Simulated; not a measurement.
# ZrO₂: the best doping with holes

ZrO₂, orthorhombic, space group Pnma (No. 62), a = 7.647 Å, b = 3.424 Å and c = 5.394 Å, at 300 K. The bands were computed in Quantum ESPRESSO with PBEsol on 6 × 12 × 8 k-points. The Boltzmann equation is solved for rigid bands with a constant relaxation time τ. The cell was relaxed with the same functional.

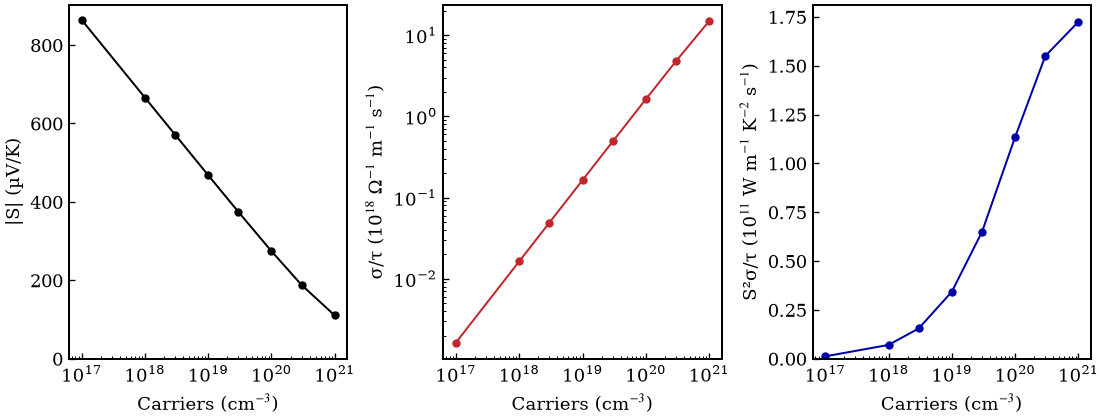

|S| falls with doping while the conductivity rises, so their combination S²σ has a best doping. Here S²σ/τ still rises at 10²¹ cm⁻³, the heaviest doping shown, where |S| is 110 µV/K. To turn this into a power factor one needs τ, which these bands don't give: with τ = 10 fs it would be 17 µW cm⁻¹ K⁻². A crystal with so wide a gap can hardly be doped like this; the curves show what its bands alone would give. Holes in wide-gap oxides tend to be trapped, so they may not conduct in bands at all. The bands have no spin–orbit coupling, which in a crystal with Zr shifts and splits the band edges somewhat. ZrO₂ normally takes another structure (P2₁/c).

Wall times in the study that this comes from, which may hold more runs than are used here (Quantum ESPRESSO's pw.x, PBEsol, ZrO2, 12 atoms, cutoff 45 Ry), all on 4 MPI ranks of Arm Neoverse V1, shared host:

| run | k-mesh | dense mesh | runs | wall time |
| --- | --- | --- | --- | --- |
| SCF | 4×6×4 | – | 2 | 79 s to 1.8 min each |
| cell relaxation | 4×6×4 | – | 1 | 17 min |
| states at fixed density | 6×12×8 | 6×12×8 | 1 | 2.9 min |
| bands at fixed density | – | – | 4 | 75 s to 4.3 min each |

Each time is that of one step. Some steps read the files of earlier runs, which need not all be listed here.

[This study's Quantum ESPRESSO runs used version 7.5.]
